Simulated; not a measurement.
# Li9S3N (Pm-3m): the host for defect calculations, part 2 of 3

Aim: the runs on the perfect crystal Li9S3N (Pm-3m) that a defect calculation needs first.

Plane-wave PAW DFT, PBEsol; single point of the host's primitive cell on a dense mesh (the session's first sound run).

So far: The starting structure; Primitive cell on a dense mesh; Self-consistent run.

## 4. Defect free supercell relaxed from its symmetric sites

This cell, the one that will hold the defects, is built from the relaxed host. Its coarser k-points can move the atoms a little, so it is relaxed from the symmetric sites, as the reference for the test of stability.

This step: plane-wave PAW DFT, PBEsol; relaxation of the defect-free supercell from its symmetric sites.

The input, pristine.symmetric/input.yaml:

```yaml
crystal:
  lattice:
    - [10.9094560367, 5.4547280184, 0.0]
    - [-5.4547280184, 5.4547280184, 0.0]
    - [0.0, 0.0, 10.9094560367]
  atoms:
    - { symbol: Li, position: [0.0, 0.2169627367, 0.3915186316] }
    - { symbol: Li, position: [0.3333333333, 0.8836294034, 0.3915186316] }
    - { symbol: Li, position: [0.6666666667, 0.55029607, 0.3915186316] }
    - { symbol: Li, position: [0.1446418244, 0.0723209122, 0.1084813684] }
    - { symbol: Li, position: [0.4779751577, 0.7389875789, 0.1084813684] }
    - { symbol: Li, position: [0.8113084911, 0.4056542455, 0.1084813684] }
    - { symbol: Li, position: [0.1886915089, 0.5943457545, 0.3915186316] }
    - { symbol: Li, position: [0.5220248423, 0.2610124211, 0.3915186316] }
    - { symbol: Li, position: [0.8553581756, 0.9276790878, 0.3915186316] }
    - { symbol: Li, position: [0.0, 0.7830372633, 0.1084813684] }
    - { symbol: Li, position: [0.3333333333, 0.44970393, 0.1084813684] }
    - { symbol: Li, position: [0.6666666667, 0.1163705966, 0.1084813684] }
    - { symbol: Li, position: [0.0, 0.2169627367, 0.1084813684] }
    - { symbol: Li, position: [0.3333333333, 0.8836294034, 0.1084813684] }
    - { symbol: Li, position: [0.6666666667, 0.55029607, 0.1084813684] }
    - { symbol: Li, position: [0.1886915089, 0.5943457545, 0.1084813684] }
    - { symbol: Li, position: [0.5220248423, 0.2610124211, 0.1084813684] }
    - { symbol: Li, position: [0.8553581756, 0.9276790878, 0.1084813684] }
    - { symbol: Li, position: [0.0, 0.5, 0.25] }
    - { symbol: Li, position: [0.3333333333, 0.1666666667, 0.25] }
    - { symbol: Li, position: [0.6666666667, 0.8333333333, 0.25] }
    - { symbol: Li, position: [0.0, 0.7830372633, 0.3915186316] }
    - { symbol: Li, position: [0.3333333333, 0.44970393, 0.3915186316] }
    - { symbol: Li, position: [0.6666666667, 0.1163705966, 0.3915186316] }
    - { symbol: Li, position: [0.1446418244, 0.0723209122, 0.3915186316] }
    - { symbol: Li, position: [0.4779751577, 0.7389875789, 0.3915186316] }
    - { symbol: Li, position: [0.8113084911, 0.4056542455, 0.3915186316] }
    - { symbol: S, position: [0.0, 0.5, 0.0] }
    - { symbol: S, position: [0.3333333333, 0.1666666667, 0.0] }
    - { symbol: S, position: [0.6666666667, 0.8333333333, 0.0] }
    - { symbol: S, position: [0.1666666667, 0.3333333333, 0.25] }
    - { symbol: S, position: [0.5, 0.0, 0.25] }
    - { symbol: S, position: [0.8333333333, 0.6666666667, 0.25] }
    - { symbol: S, position: [0.1666666667, 0.8333333333, 0.25] }
    - { symbol: S, position: [0.5, 0.5, 0.25] }
    - { symbol: S, position: [0.8333333333, 0.1666666667, 0.25] }
    - { symbol: "N", position: [0.0, 0.0, 0.0] }
    - { symbol: "N", position: [0.3333333333, 0.6666666667, 0.0] }
    - { symbol: "N", position: [0.6666666667, 0.3333333333, 0.0] }
    - { symbol: Li, position: [0.0, 0.2169627367, 0.8915186316] }
    - { symbol: Li, position: [0.3333333333, 0.8836294034, 0.8915186316] }
    - { symbol: Li, position: [0.6666666667, 0.55029607, 0.8915186316] }
    - { symbol: Li, position: [0.1446418244, 0.0723209122, 0.6084813684] }
    - { symbol: Li, position: [0.4779751577, 0.7389875789, 0.6084813684] }
    - { symbol: Li, position: [0.8113084911, 0.4056542455, 0.6084813684] }
    - { symbol: Li, position: [0.1886915089, 0.5943457545, 0.8915186316] }
    - { symbol: Li, position: [0.5220248423, 0.2610124211, 0.8915186316] }
    - { symbol: Li, position: [0.8553581756, 0.9276790878, 0.8915186316] }
    - { symbol: Li, position: [0.0, 0.7830372633, 0.6084813684] }
    - { symbol: Li, position: [0.3333333333, 0.44970393, 0.6084813684] }
    - { symbol: Li, position: [0.6666666667, 0.1163705966, 0.6084813684] }
    - { symbol: Li, position: [0.0, 0.2169627367, 0.6084813684] }
    - { symbol: Li, position: [0.3333333333, 0.8836294034, 0.6084813684] }
    - { symbol: Li, position: [0.6666666667, 0.55029607, 0.6084813684] }
    - { symbol: Li, position: [0.1886915089, 0.5943457545, 0.6084813684] }
    - { symbol: Li, position: [0.5220248423, 0.2610124211, 0.6084813684] }
    - { symbol: Li, position: [0.8553581756, 0.9276790878, 0.6084813684] }
    - { symbol: Li, position: [0.0, 0.5, 0.75] }
    - { symbol: Li, position: [0.3333333333, 0.1666666667, 0.75] }
    - { symbol: Li, position: [0.6666666667, 0.8333333333, 0.75] }
    - { symbol: Li, position: [0.0, 0.7830372633, 0.8915186316] }
    - { symbol: Li, position: [0.3333333333, 0.44970393, 0.8915186316] }
    - { symbol: Li, position: [0.6666666667, 0.1163705966, 0.8915186316] }
    - { symbol: Li, position: [0.1446418244, 0.0723209122, 0.8915186316] }
    - { symbol: Li, position: [0.4779751577, 0.7389875789, 0.8915186316] }
    - { symbol: Li, position: [0.8113084911, 0.4056542455, 0.8915186316] }
    - { symbol: S, position: [0.0, 0.5, 0.5] }
    - { symbol: S, position: [0.3333333333, 0.1666666667, 0.5] }
    - { symbol: S, position: [0.6666666667, 0.8333333333, 0.5] }
    - { symbol: S, position: [0.1666666667, 0.3333333333, 0.75] }
    - { symbol: S, position: [0.5, 0.0, 0.75] }
    - { symbol: S, position: [0.8333333333, 0.6666666667, 0.75] }
    - { symbol: S, position: [0.1666666667, 0.8333333333, 0.75] }
    - { symbol: S, position: [0.5, 0.5, 0.75] }
    - { symbol: S, position: [0.8333333333, 0.1666666667, 0.75] }
    - { symbol: "N", position: [0.0, 0.0, 0.5] }
    - { symbol: "N", position: [0.3333333333, 0.6666666667, 0.5] }
    - { symbol: "N", position: [0.6666666667, 0.3333333333, 0.5] }
basis:
  ecutwfc: 420
  xc_grid: 2
hamiltonian:
  xc: pbesol
kpoints:
  mp_grid: { grid: [1, 1, 1] }
scf:
  occupations: { method: fermi_dirac, width: 0.01 }
  max_iter: 80
output:
  forces: true
relax:
  f_tol: 0.01
  max_steps: 60
  escape_saddle: false
checkpoint:
  write: "../pristine.symmetric.run"
  compress: false
  write_wavefunctions: false
  write_every: 100000
```

Run with:

```sh
> dft run input.yaml --threads 4 --pin off --max-ram 7536MiB --backend cpu --events-out ev --progress --plain --runs-dir out
```

Numbers of over 12 decimals in the logs are rounded to 6 here.

Log:

```text
[... repeated set-up lines and file paths are left out, and long positions are rounded to six places ...]
[...]
Crystal: 78 atoms, lattice volume = 973.802 Å³
Basis set: ecut = 420 eV, 19067 PW (Γ), exchange–correlation on 180×108×150 points (8 copies of the dense FFT grid, shifted against one another)
Bands: 228, of which v1, the nominal top of the filled ones, is band 150 counted from 1 (149 counted from 0)
Symmetry: 48 space group operations
[...]
k-points: 1
[...]
SCF iter   1: F=—  HF=-29241.120308 eV  |F-HF|=—  |Δ(HF+E_count)|=         —  Δρ=4.46e-3  dr2=1.79e-1  ethr=1.77e-3  ⟨swp⟩=7.0  Hψ=1100  notcnv=0  defer=32
[...]
SCF iter   6: F=-29241.045215 eV  HF=-29241.045215 eV  |F-HF|=1.79e-8  |Δ(HF+E_count)|=   2.37e-7  Δρ=2.59e-6  dr2=8.67e-8  ethr=7.07e-10  ⟨swp⟩=2.0  Hψ=536  notcnv=0
SCF 1 converged in 6 iterations: F = -29241.045215 eV  dr2 = 8.67e-8
[...]
relax step   1: F+E_penalty+E_count = -29241.04521546 eV  Δ(F+E_penalty+E_count) = +0.000e0 eV  max|allowed force component| = 6.525e-2 eV/Å  Δτ_max = 0.0000 Å  (6 SCF iters, dr2 threshold 2.50e-6 eV, accepted)
[... the SCF cycles and remarks between the steps are left out from here to the last step ...]
relax step   2: F+E_penalty+E_count = -29241.05736847 eV  Δ(F+E_penalty+E_count) = -1.215e-2 eV  max|allowed force component| = 2.485e-2 eV/Å  Δτ_max = 0.0081 Å  (6 SCF iters, dr2 threshold 2.66e-7 eV, accepted)
SCF iter   1: F=—  HF=-29241.061181 eV  |F-HF|=—  |Δ(HF+E_count)|=         —  Δρ=4.38e-4  dr2=1.57e-3  ethr=6.34e-6  ⟨swp⟩=5.0  Hψ=524  notcnv=0  defer=74
[...]
SCF iter   6: F=-29241.060543 eV  HF=-29241.060543 eV  |F-HF|=2.95e-10  |Δ(HF+E_count)|=   5.06e-9  Δρ=2.17e-7  dr2=4.53e-10  ethr=2.58e-12  ⟨swp⟩=1.0  Hψ=479  notcnv=0
SCF 3 converged in 6 iterations: F = -29241.060543 eV  dr2 = 4.53e-10
relax step   3: F+E_penalty+E_count = -29241.06054314 eV  Δ(F+E_penalty+E_count) = -3.175e-3 eV  max|allowed force component| = 8.804e-3 eV/Å  Δτ_max = 0.0077 Å  (6 SCF iters, accepted)
SCF converged after 6 iterations
Free energy (F): -29241.060543 eV
[...]
Internal energy: -29241.060543 eV  (E = F + TS)
E sigma→0 (E₀):  -29241.060543 eV
Fermi energy:    4.908247 eV
[...]
--- Forces (eV/Å), atoms counted from 1 ---
  atom   1  Li    -0.00483314     0.00483314     0.00424943
  atom   2  Li    -0.00483314     0.00483314     0.00424943
  atom   3  Li    -0.00483314     0.00483314     0.00424943
  atom   4  Li     0.00285048     0.00285048    -0.00880364
  atom   5  Li     0.00285048     0.00285048    -0.00880364
  atom   6  Li     0.00285048     0.00285048    -0.00880364
  atom   7  Li    -0.00285048    -0.00285048     0.00880364
  atom   8  Li    -0.00285048    -0.00285048     0.00880364
  atom   9  Li    -0.00285048    -0.00285048     0.00880364
  atom  10  Li     0.00483314    -0.00483314    -0.00424943
  atom  11  Li     0.00483314    -0.00483314    -0.00424943
  atom  12  Li     0.00483314    -0.00483314    -0.00424943
  atom  13  Li    -0.00483314     0.00483314    -0.00424943
  atom  14  Li    -0.00483314     0.00483314    -0.00424943
  atom  15  Li    -0.00483314     0.00483314    -0.00424943
  atom  16  Li    -0.00285048    -0.00285048    -0.00880364
  atom  17  Li    -0.00285048    -0.00285048    -0.00880364
  atom  18  Li    -0.00285048    -0.00285048    -0.00880364
  atom  19  Li    -0.00000000     0.00000000    -0.00000000
  atom  20  Li     0.00000000     0.00000000     0.00000000
  atom  21  Li    -0.00000000     0.00000000     0.00000000
  atom  22  Li     0.00483314    -0.00483314     0.00424943
  atom  23  Li     0.00483314    -0.00483314     0.00424943
  atom  24  Li     0.00483314    -0.00483314     0.00424943
  atom  25  Li     0.00285048     0.00285048     0.00880364
  atom  26  Li     0.00285048     0.00285048     0.00880364
  atom  27  Li     0.00285048     0.00285048     0.00880364
  atom  28  S     -0.00000000     0.00000000     0.00000000
  atom  29  S      0.00000000     0.00000000     0.00000000
  atom  30  S      0.00000000    -0.00000000     0.00000000
  atom  31  S      0.00000000     0.00000000    -0.00000000
  atom  32  S      0.00000000    -0.00000000     0.00000000
  atom  33  S      0.00000000     0.00000000     0.00000000
  atom  34  S     -0.00000000    -0.00000000     0.00000000
  atom  35  S      0.00000000     0.00000000     0.00000000
  atom  36  S      0.00000000    -0.00000000     0.00000000
  atom  37  N     -0.00000000     0.00000000     0.00000000
  atom  38  N      0.00000000     0.00000000    -0.00000000
  atom  39  N      0.00000000    -0.00000000     0.00000000
  atom  40  Li    -0.00483314     0.00483314     0.00424943
[...]
atom  67  S      0.00000000     0.00000000     0.00000000
  atom  68  S      0.00000000     0.00000000    -0.00000000
  atom  69  S      0.00000000    -0.00000000    -0.00000000
  atom  70  S      0.00000000     0.00000000     0.00000000
  atom  71  S      0.00000000    -0.00000000    -0.00000000
  atom  72  S     -0.00000000    -0.00000000     0.00000000
  atom  73  S      0.00000000    -0.00000000     0.00000000
  atom  74  S      0.00000000     0.00000000     0.00000000
  atom  75  S      0.00000000    -0.00000000    -0.00000000
  atom  76  N      0.00000000    -0.00000000    -0.00000000
  atom  77  N     -0.00000000    -0.00000000     0.00000000
  atom  78  N     -0.00000000     0.00000000     0.00000000
  max |Σ_I F_I| component: 1.99e-17 eV/Å
--- Relaxed structure (3 steps of the walk, 3 accepted, 0 SCFs on fresh bases) ---
  F+E_penalty+E_count = -29241.06054314 eV   max|allowed force component| = 8.804e-3 eV/Å
  atoms:
    - { symbol: Li, position: [2.7755575615628914e-17, 0.217596, 0.392670] }
    - { symbol: Li, position: [0.333333, 0.884262, 0.392670] }
    - { symbol: Li, position: [0.666667, 0.550929, 0.392670] }
    - { symbol: Li, position: [0.144003, 0.072002, 0.109461] }
    - { symbol: Li, position: [0.477336, 0.738668, 0.109461] }
    - { symbol: Li, position: [0.810670, 0.405335, 0.109461] }
    - { symbol: Li, position: [0.189330, 0.594665, 0.390539] }
    - { symbol: Li, position: [0.522664, 0.261332, 0.390539] }
    - { symbol: Li, position: [0.855997, 0.927998, 0.390539] }
    - { symbol: Li, position: [5.551115123125783e-17, 0.782404, 0.107330] }
    - { symbol: Li, position: [0.333333, 0.449071, 0.107330] }
    - { symbol: Li, position: [0.666667, 0.115738, 0.107330] }
    - { symbol: Li, position: [2.7755575615628914e-17, 0.217596, 0.107330] }
    - { symbol: Li, position: [0.333333, 0.884262, 0.107330] }
    - { symbol: Li, position: [0.666667, 0.550929, 0.107330] }
    - { symbol: Li, position: [0.189330, 0.594665, 0.109461] }
    - { symbol: Li, position: [0.522664, 0.261332, 0.109461] }
    - { symbol: Li, position: [0.855997, 0.927998, 0.109461] }
    - { symbol: Li, position: [0.0, 0.500000, 0.250000] }
    - { symbol: Li, position: [0.333333, 0.166667, 0.250000] }
    - { symbol: Li, position: [0.666667, 0.833333, 0.250000] }
    - { symbol: Li, position: [5.551115123125783e-17, 0.782404, 0.392670] }
    - { symbol: Li, position: [0.333333, 0.449071, 0.392670] }
    - { symbol: Li, position: [0.666667, 0.115738, 0.392670] }
    - { symbol: Li, position: [0.144003, 0.072002, 0.390539] }
    - { symbol: Li, position: [0.477336, 0.738668, 0.390539] }
    - { symbol: Li, position: [0.810670, 0.405335, 0.390539] }
    - { symbol: S, position: [0.0, 0.500000, 0] }
    - { symbol: S, position: [0.333333, 0.166667, 0] }
    - { symbol: S, position: [0.666667, 0.833333, 0] }
    - { symbol: S, position: [0.166667, 0.333333, 0.250000] }
    - { symbol: S, position: [0.500000, 0.0, 0.250000] }
    - { symbol: S, position: [0.833333, 0.666667, 0.250000] }
    - { symbol: S, position: [0.166667, 0.833333, 0.250000] }
    - { symbol: S, position: [0.500000, 0.500000, 0.250000] }
    - { symbol: S, position: [0.833333, 0.166667, 0.250000] }
    - { symbol: N, position: [0, 0, 0] }
    - { symbol: N, position: [0.333333, 0.666667, 0] }
    - { symbol: N, position: [0.666667, 0.333333, 0] }
    - { symbol: Li, position: [2.7755575615628914e-17, 0.217596, 0.892670] }
    - { symbol: Li, position: [0.333333, 0.884262, 0.892670] }
    - { symbol: Li, position: [0.666667, 0.550929, 0.892670] }
    - { symbol: Li, position: [0.144003, 0.072002, 0.609461] }
    - { symbol: Li, position: [0.477336, 0.738668, 0.609461] }
    - { symbol: Li, position: [0.810670, 0.405335, 0.609461] }
    - { symbol: Li, position: [0.189330, 0.594665, 0.890539] }
    - { symbol: Li, position: [0.522664, 0.261332, 0.890539] }
    - { symbol: Li, position: [0.855997, 0.927998, 0.890539] }
    - { symbol: Li, position: [5.551115123125783e-17, 0.782404, 0.607330] }
    - { symbol: Li, position: [0.333333, 0.449071, 0.607330] }
    - { symbol: Li, position: [0.666667, 0.115738, 0.607330] }
    - { symbol: Li, position: [2.7755575615628914e-17, 0.217596, 0.607330] }
    - { symbol: Li, position: [0.333333, 0.884262, 0.607330] }
    - { symbol: Li, position: [0.666667, 0.550929, 0.607330] }
    - { symbol: Li, position: [0.189330, 0.594665, 0.609461] }
    - { symbol: Li, position: [0.522664, 0.261332, 0.609461] }
    - { symbol: Li, position: [0.855997, 0.927998, 0.609461] }
    - { symbol: Li, position: [0.0, 0.500000, 0.750000] }
    - { symbol: Li, position: [0.333333, 0.166667, 0.750000] }
    - { symbol: Li, position: [0.666667, 0.833333, 0.750000] }
    - { symbol: Li, position: [5.551115123125783e-17, 0.782404, 0.892670] }
    - { symbol: Li, position: [0.333333, 0.449071, 0.892670] }
    - { symbol: Li, position: [0.666667, 0.115738, 0.892670] }
    - { symbol: Li, position: [0.144003, 0.072002, 0.890539] }
    - { symbol: Li, position: [0.477336, 0.738668, 0.890539] }
    - { symbol: Li, position: [0.810670, 0.405335, 0.890539] }
    - { symbol: S, position: [0.0, 0.500000, 0.500000] }
    - { symbol: S, position: [0.333333, 0.166667, 0.500000] }
    - { symbol: S, position: [0.666667, 0.833333, 0.500000] }
    - { symbol: S, position: [0.166667, 0.333333, 0.750000] }
    - { symbol: S, position: [0.500000, 0.0, 0.750000] }
    - { symbol: S, position: [0.833333, 0.666667, 0.750000] }
    - { symbol: S, position: [0.166667, 0.833333, 0.750000] }
    - { symbol: S, position: [0.500000, 0.500000, 0.750000] }
    - { symbol: S, position: [0.833333, 0.166667, 0.750000] }
    - { symbol: N, position: [0, 0, 0.500000] }
    - { symbol: N, position: [0.333333, 0.666667, 0.500000] }
    - { symbol: N, position: [0.666667, 0.333333, 0.500000] }
```

Wall time 7.5 s (4 threads of Intel Xeon Platinum 8488C (Sapphire Rapids), shared host); peak memory 1.1 GiB; 26 s of CPU time.

Relaxation path:

```tsv
step	energy less that of the first step (eV)	largest force component (eV/Å)
1	0.0000	0.0652
2	-0.0122	0.0248
3	-0.0153	0.0088
```

Forces are held to the 48 operations that the run works with; a distortion that breaks them can't arise in this run.

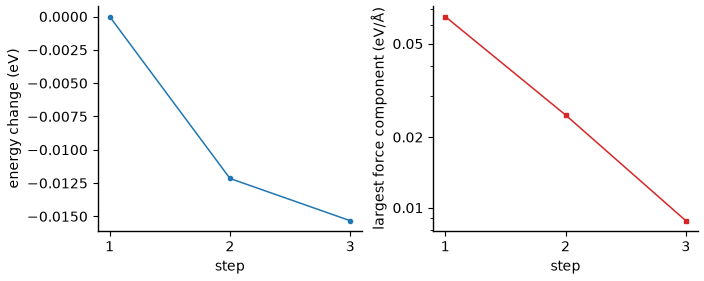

Energy and largest force along the relaxation.

The atoms that moved most (Å):

```tsv
atom	dx	dy	dz	length
Li42	-0.003	0.003	0.013	0.013
Li62	0.003	-0.003	0.013	0.013
Li3	-0.003	0.003	0.013	0.013
Li23	0.003	-0.003	0.013	0.013
Li15	-0.003	0.003	-0.013	0.013
Li11	0.003	-0.003	-0.013	0.013
Li54	-0.003	0.003	-0.013	0.013
Li50	0.003	-0.003	-0.013	0.013
```

(Continued in part 3 of 3.)

[Logs are printed without paths, hosts, clocks, repeated set-up lines and the standing remarks that a program may print on its own settings, such as how far it seeks lower states.]

[Hosts, paths, dates, database ids (printed as entryN), source tags and the programs' standing remarks are cut or masked in the printed files.]

[Runs of the host that timed out are not shown.]

[For some hosts the program warned that the k-mesh of the response run may be too coarse for force constants and the static dielectric constant; such warnings are not always shown.]
